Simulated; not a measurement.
# Single-point calculation, with input and output: Al2Ru

- system: Al2Ru (P1, 6 atoms in the cell)
- method: DFT PBE, scalar-relativistic, plane waves, PAW, no spin polarisation

The structure derives from a Materials Project entry. Figures and captions count atoms from 1; the log counts them from 0 in places.

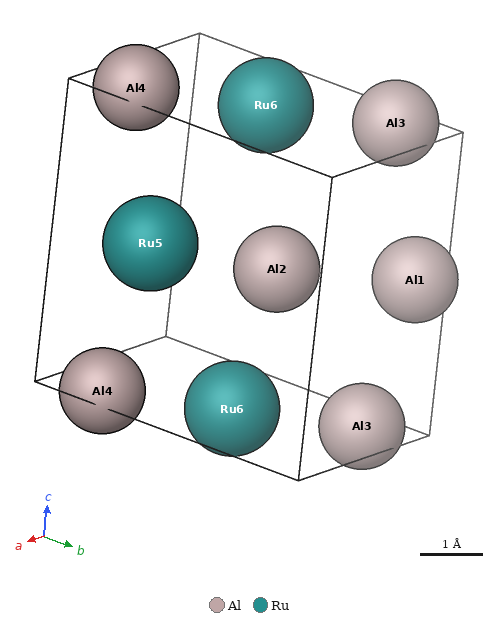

**Figure 1.** The structure as given in the input (spheres-only view of the cell of the calculation, seen slightly off an axis; atoms are numbered from 1 in the order of the input).

**Key numbers**

| quantity | value |
| --- | --- |
| outcome | converged |
| space group (tolerance 0.01 Å) | P1 (1) |
| electrons treated | 44 |
| free energy | −13911.4024 eV |
| Fermi energy | 14.219 eV |
| gap on the k-point mesh | 0.08 eV |
| pressure | 4.48 GPa |
| largest force (length of the vector) | 1.747 eV/Å |
| hardware | 2 threads of Arm Neoverse N1, 98 GiB of memory available, shared host |
| wall time | 2.9 min (CPU time 5.8 min) |
| peak memory | 1.2 GiB |

**The input**
```yaml
crystal:
  lattice:
    - [2.3524746913, 3.9898374997, 0.0]
    - [2.3524746913, -3.9898374997, 0.0]
    - [-2.3524746913, 0.0, -4.3915250777]
  atoms:
    - { symbol: Al, position: [0.07906103, 0.92093897, 0.5] }
    - { symbol: Al, position: [0.4038606205, 0.5619826805, 0.4658433011] }
    - { symbol: Al, position: [0.17093897, 0.82906103, 0.0] }
    - { symbol: Al, position: [0.82906103, 0.17093897, 0.0] }
    - { symbol: Ru, position: [0.75, 0.25, 0.5] }
    - { symbol: Ru, position: [0.5, 0.5, 0.0] }
basis:
  ecutwfc: 500
  fft_grid_basis: typed
kpoints:
  mp_grid: { grid: [10, 10, 10] }
hamiltonian:
  xc: pbe
  pseudopotentials: { kind: paw }
scf:
  occupations: { method: gaussian, width: 0.05 }
output:
  forces: true
  stress: true
  eigenvalues: true
  bader: true
  write_density: true
  volumetric_format: npy
```

Command:
```bash
dft run input.yaml --threads 2 --pin off --max-ram 4096MiB --backend cpu --events-out ev --progress --plain --runs-dir out
```

**What the program printed**
```
Engine: dft, aarch64-unknown-linux-gnu
Pseudopotentials: kind: paw
Pseudopotential: Al, paw, valence charge 3, recommended cutoff 420 eV (normal), Al.paw
Pseudopotential: Ru, paw, valence charge 16, recommended cutoff 420 eV (normal), Ru.paw
Functional definition: PBE
  parameter kappa = 0.804
  parameter beta = 0.06672455060314922
  exchange = pbe_x(kappa = kappa, mu = beta*pi^2/3)
  correlation = pbe_c(beta = beta)
Crystal: 6 atoms, lattice volume = 82.438 Å³
Basis set: ecut = 500 eV, 2075 PW (Γ), exchange–correlation on 72×72×80 points (8 copies of the dense FFT grid, shifted against one another)
Bands: 28, of which v1, the nominal top of the filled ones, is band 22 counted from 1 (21 counted from 0)
Symmetry: 1 space group operations
Space group: P1 (ITA 1), of the structure as read, at distance tolerance 4.4e-5 Å
k-points: 504 of 1000 (time reversal used)
Non-local potential: Al, projectors of the file, l = 0: 2, l = 1: 2, l = 2: 1
Non-local potential: Ru, projectors of the file, l = 0: 3, l = 1: 2, l = 2: 2, l = 3: 1
PAW form: soft (Blöchl's): semilocal exchange-correlation on the pseudo side does not see the compensation charge
PAW one-centre angular grid: Al, 110 points (default); XC on 64 Gauss nodes
PAW one-centre angular grid: Ru, 590 points (default); XC on 64 Gauss nodes
Initial density: superposition of atomic densities (neutral atoms: chi_scale 0, normalization atom), corrected by the library's trained network
Initial wavefunctions: pseudopotential atomic-orbital guess
Functional: x = pbe(κ = 0.804, μ = 0.2195149727645171), c = pbe(β = 0.06672455060314922)
SCF iter   1: F=—  HF=-13911.403304 eV  |F-HF|=—  |Δ(HF+E_count)|=         —  Δρ=3.99e-3  dr2=1.10e-2  ethr=1.77e-3  ⟨swp⟩=7.0  Hψ=67146  notcnv=0
preconditioner: auto → none  [insulator: Δε(μ)=0.123 eV  Ē_g=6.521 eV  σ=0.050 eV  W_gap=0.91  n_scr=16 (ndim 8)  ℏωp=21.6 eV  f_vac=0.000  D(μ)=0.02/eV (n_scr^D=0)  ε∞_Penn≈12.0]
SCF iter   2: F=—  HF=-13911.402142 eV  |F-HF|=—  |Δ(HF+E_count)|=   1.16e-3  Δρ=1.69e-3  dr2=9.69e-4  ethr=2.50e-5  ⟨swp⟩=2.8  Hψ=28594  notcnv=0  defer=1
SCF iter   3: F=—  HF=-13911.402415 eV  |F-HF|=—  |Δ(HF+E_count)|=   2.73e-4  Δρ=4.90e-4  dr2=1.09e-4  ethr=2.20e-6  ⟨swp⟩=2.7  Hψ=22220  notcnv=0  defer=1
automatic band count: iteration 3 solves 27 bands in place of 28: the levels show a gap, and the empty bands left out lie too high to hold charge; the band table lists the bands solved (type scf.n_extra_bands for more)
SCF iter   4: F=—  HF=-13911.402443 eV  |F-HF|=—  |Δ(HF+E_count)|=   2.75e-5  Δρ=1.74e-4  dr2=3.64e-5  ethr=2.47e-7  ⟨swp⟩=2.0  Hψ=20683  notcnv=0  defer=1
SCF iter   5: F=—  HF=-13911.402429 eV  |F-HF|=—  |Δ(HF+E_count)|=   1.40e-5  Δρ=2.79e-5  dr2=4.44e-7  ethr=8.28e-8  ⟨swp⟩=2.0  Hψ=20145  notcnv=0  defer=1
SCF iter   6: F=-13911.402429 eV  HF=-13911.402429 eV  |F-HF|=2.54e-9  |Δ(HF+E_count)|=   1.90e-9  Δρ=1.14e-5  dr2=4.20e-8  ethr=2.27e-10  ⟨swp⟩=6.0  Hψ=59366  notcnv=0
SCF 1 converged in 6 iterations: F = -13911.402429 eV  dr2 = 4.20e-8
  greatest PAW one-centre occupation: 0.998 electrons in one spin orbital (limit 2), on the Ru atom at site 5 (counted from 0), in its partial waves of l = 0
```

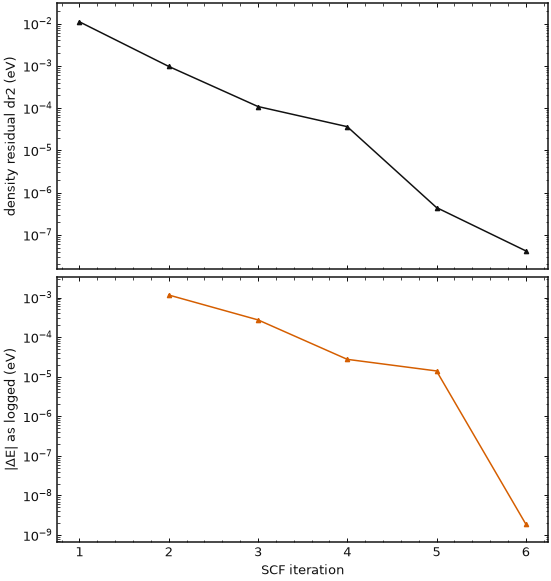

**Figure 2.** Convergence of the self-consistent field: density residual dr2 and size of the energy change against the SCF iteration. The residual falls at every step.

```
SCF converged after 6 iterations
Free energy (F): -13911.402429 eV
Harris-Foulkes:  -13911.402429 eV  (|F-HF|=2.54e-9)
Internal energy: -13911.402372 eV  (E = F + TS)
E sigma→0 (E₀):  -13911.402400 eV
Entropy (-TS):   -0.000057 eV (-0.009 meV/atom)
Fermi energy:    14.218563 eV
--- Per-component energies (eV) ---
  E_band       = -286.958130
  E_kinetic    = 1134.186074
  E_local      = -4205.611563  (includes V_loc(G=0)·N_el)
  E_nonlocal   = 729.002052
  E_hartree    = 1558.962458
  E_xc         = -545.900182
  E_vxc        = -601.936101  (∫ρ·V_xc dr)
  E_paw        = -8793.140555  (= ΣΔE_a)
  E_vpaw       = -460.527804  (= ΣTr[D̂ρ^β])
  E_aug_tail   = 0.000177  (compensation charges beyond the density's cutoff)
  E_ewald      = -3788.900833
  E_smearing   = -0.000057  (= −TS)
  E_closure    = 0.000000  (closes the sum)
  Σ components = -13911.402429   (vs F -13911.402429, Δ=0.00e0)
--- Forces (eV/Å), atoms counted from 1 ---
  atom   1  Al    -0.02784865     0.02877506    -0.14386879
  atom   2  Al     0.05969797    -0.01204541    -1.74580529
  atom   3  Al    -0.00146881    -0.02487936     0.10187134
  atom   4  Al    -0.48676171    -0.04591848     0.93379430
  atom   5  Ru     0.18520532    -0.00484895     0.17460512
  atom   6  Ru     0.27108356     0.05891543     0.67936908
  max |Σ_I F_I| component: 9.23e-5 eV/Å
--- Stress (GPa, compression-positive) ---
        4.249816       0.737616       0.077306
        0.737616       4.088256      -0.722683
        0.077306      -0.722684       5.087529
  P = ⅓ Tr σ = 4.4752 GPa (44.752 kbar)
--- Band table (eV; the first three rows and the last of 504) ---
  k-point 0: bands = ["-58.3913", "-58.3788", "-28.5305", "-28.4513", "-28.4420", "-28.3959", "-28.3873", "-28.3619", "3.1354", "7.9556", "9.4941", "9.5563", "10.0544", "10.5272", "10.7089", "10.7716", "10.9124", "11.2631", "12.1907", "12.9280", "12.9740", "14.1925", "15.8564", "16.4166", "16.5494", "16.7627", "16.9910"]
  k-point 1: bands = ["-58.3910", "-58.3791", "-28.5286", "-28.4520", "-28.4430", "-28.3972", "-28.3875", "-28.3610", "3.2180", "7.7790", "9.1155", "9.8143", "10.1537", "10.5718", "10.5935", "10.9489", "11.0430", "11.1469", "11.9794", "12.8473", "13.2263", "14.0437", "16.0600", "16.1423", "16.3365", "16.9516", "17.2121"]
  k-point 2: bands = ["-58.3901", "-58.3799", "-28.5230", "-28.4559", "-28.4441", "-28.4011", "-28.3871", "-28.3589", "3.4629", "7.2610", "9.0572", "9.4660", "10.3093", "10.5227", "10.6972", "11.0783", "11.2233", "11.4268", "11.6653", "12.6899", "13.5773", "13.6916", "15.5991", "16.2265", "16.4717", "16.9535", "17.7326"]
  k-point 503: bands = ["-58.3856", "-58.3844", "-28.5194", "-28.5053", "-28.4086", "-28.3971", "-28.3751", "-28.3699", "6.6997", "6.8513", "7.3287", "7.4495", "9.5371", "9.5548", "11.2602", "11.2928", "11.3299", "11.3632", "11.6664", "11.7081", "12.8746", "12.9785", "14.5098", "14.5488", "18.6238", "18.9030", "18.9970"]
--- Bader charges: 6 sites ---
  site symbol  charge [e]  shift [e]
     0     Al      1.5881     0.0000
     1     Al      1.5870     0.0005
     2     Al      1.5880     0.0002
     3     Al      1.6038     0.0001
     4     Ru     -3.1574     0.0003
     5     Ru     -3.2095     0.0004
  estimated error of the sums over rays = 7.8e-4 e
```

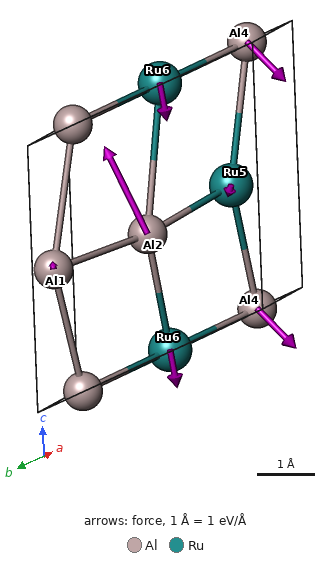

**Figure 3.** Forces on the atoms as pink arrows (ball-and-stick view of the cell of the calculation, seen at an oblique angle; atoms are numbered from 1 in the order of the input); the smallest are left out. The largest act on Al2 (1.75 eV/Å); Al4 (1.05 eV/Å); Ru6 (0.73 eV/Å). The geometry is not a stationary point of this energy.

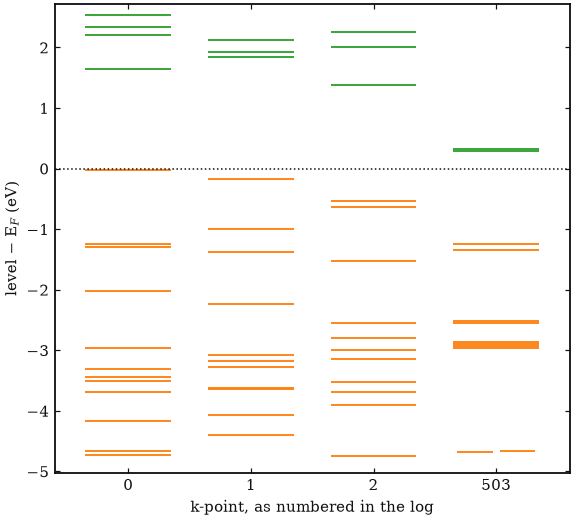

**Figure 4.** Kohn–Sham levels near the Fermi level (dotted) at the few k-points that the log prints; levels within 0.02 eV of each other stand side by side. Among these points the highest filled and lowest empty levels are 0.32 eV apart; the gap on the full mesh, 0.08 eV, has an edge at a point that isn't printed.
